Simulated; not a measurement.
Run report: Fe²⁺, atomic calculation

Fe²⁺ (Z = 26, 24 electrons) in the configuration [Ne] 3s2 3p5 3d6 4s1 (high spin). Computed at this level: non-relativistic Kohn-Sham, PBE, spin-polarised, spherical densities, point nucleus (the in-house radial solver).

The input:
```
Z 26
configuration [Ne] 3s2 3p5 3d6 4s1
relativity non-relativistic
functional pbe,pbe
spin polarised
nucleus point
```

Energies in input and log are in hartree, lengths in bohr.

Hardware: 1 CPU thread, shared host.

The program's output:
```
1s      1   1.0000        -255.90896830
2s      1   1.0000         -30.68594561
2p      1   3.0000         -26.62968116
3s      1   1.0000          -4.43932779
3p      1   3.0000          -3.24303312
3d      1   5.0000          -1.28911553
4s      1   1.0000          -0.85304677
1s      2   1.0000        -255.88955714
2s      2   1.0000         -30.59123997
2p      2   3.0000         -26.54832913
3s      2   1.0000          -4.19827024
3p      2   2.0000          -3.00693088
3d      2   1.0000          -1.07185664
4s      2   0.0000          -0.75433333
Etot -1260.4536690747523
Ekin 1259.5330715609286
Encl -2976.786062581167
Eh 511.34436583245576
Exc -54.54504388696988
err 4.164710727557564e-09
it 14
```

Orbitals:

```csv
orbital,occupation,energy (eV),⟨r⟩ (bohr),outer maximum (bohr)
1s up,1,−6963.6,0.05914,0.0390
1s down,1,−6963.1,0.05914,0.0390
2s up,1,−835.007,0.2702,0.225
2s down,1,−832.430,0.2697,0.225
2p up,3,−724.631,0.2368,0.181
2p down,3,−722.417,0.2363,0.181
3s up,1,−120.800,0.8103,0.705
3s down,1,−114.241,0.8154,0.707
3p up,3,−88.247,0.8449,0.711
3p down,2,−81.823,0.8532,0.714
3d up,5,−35.079,0.9826,0.690
3d down,1,−29.167,1.026,0.700
4s up,1,−23.213,2.374,2.08
4s down,0,−20.526,2.442,2.14
```

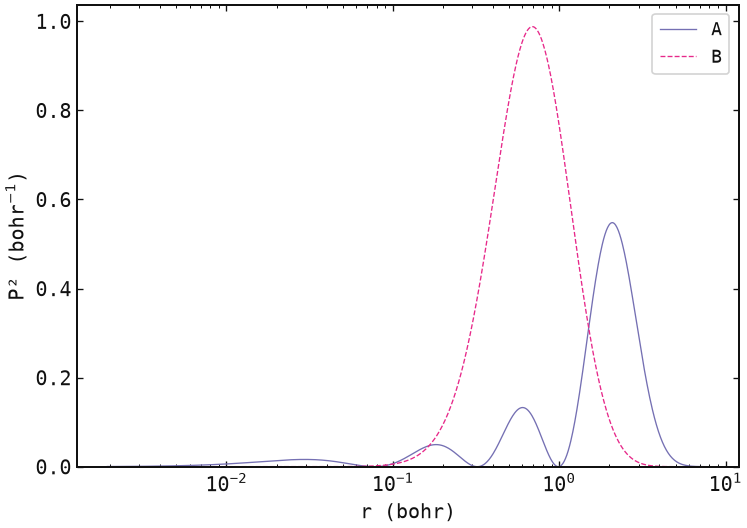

Fig. 1: The radial probability densities P² of 3d up and 4s up. A is 4s up; B is 3d up. 3d up: outer maximum at 0.690 bohr, ⟨r⟩ = 0.983 bohr, 0 nodes, eigenvalue −35.1 eV; 4s up: outer maximum at 2.08 bohr, ⟨r⟩ = 2.37 bohr, 3 nodes, eigenvalue −23.2 eV.

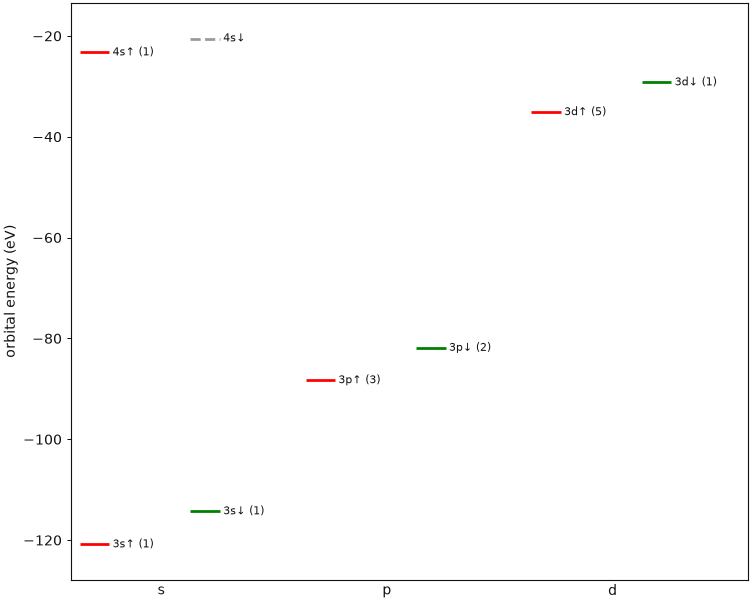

Fig. 2: The outer levels are drawn (occupations in brackets, up spins at the left of each column and down spins at the right, empty levels dashed). The highest occupied level is 4s up at −23.2 eV. The highest 5 occupied levels, from the top down, are 4s up (−23.2 eV), 3d down (−29.2 eV), 3d up (−35.1 eV), 3p down (−81.8 eV), 3p up (−88.2 eV). The lowest empty level drawn is 4s down at −20.5 eV. The largest exchange splitting (down less up) among the shells drawn in both spins is that of 3s, 6.56 eV.

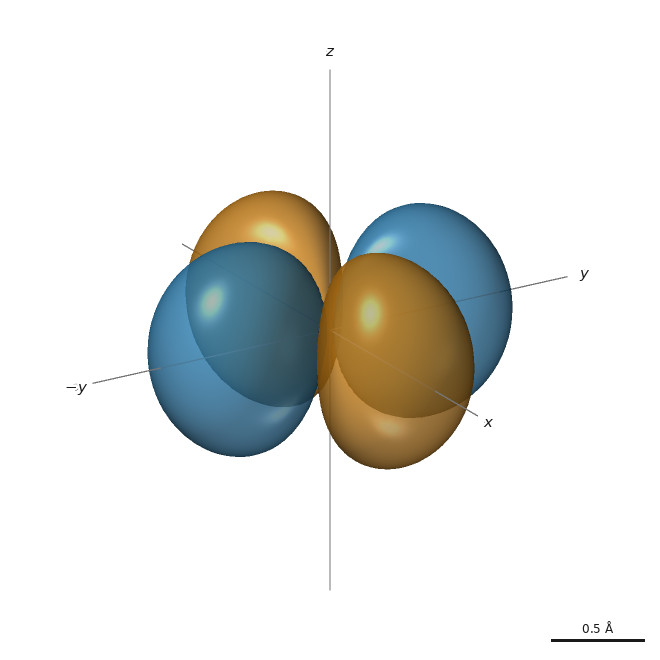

Fig. 3: The 3d(x²−y²) orbital of down spin. The radial function comes from the spherical calculation and is multiplied by a real spherical harmonic; the overall sign is chosen so that the largest lobe of P(r) is positive. The surface of constant |ψ| that holds about 90 % of the electron is drawn, orange where ψ is positive and blue where it is negative. It has two nodal planes at 45° to x and y and no radial node. The maximum of P² lies at 0.700 bohr, ⟨r⟩ = 1.03 bohr, 90 % of the charge lies within 1.75 bohr, and the eigenvalue is −29.2 eV, with 1 electron in the shell for this spin.

Results in brief:

| quantity | value |
| --- | --- |
| outcome | converged |
| total energy | −1260.4537 hartree |
| kinetic energy | 1259.5331 hartree |
| electron–nucleus energy | −2976.7861 hartree |
| Hartree energy | 511.344366 hartree |
| exchange–correlation energy | −54.545044 hartree |
| radius at density 0.001 e/bohr³ | 3.55 bohr |
| SCF iterations | 14 |

Run time: the run behind this needed 0.09 s on one thread (processor not recorded).
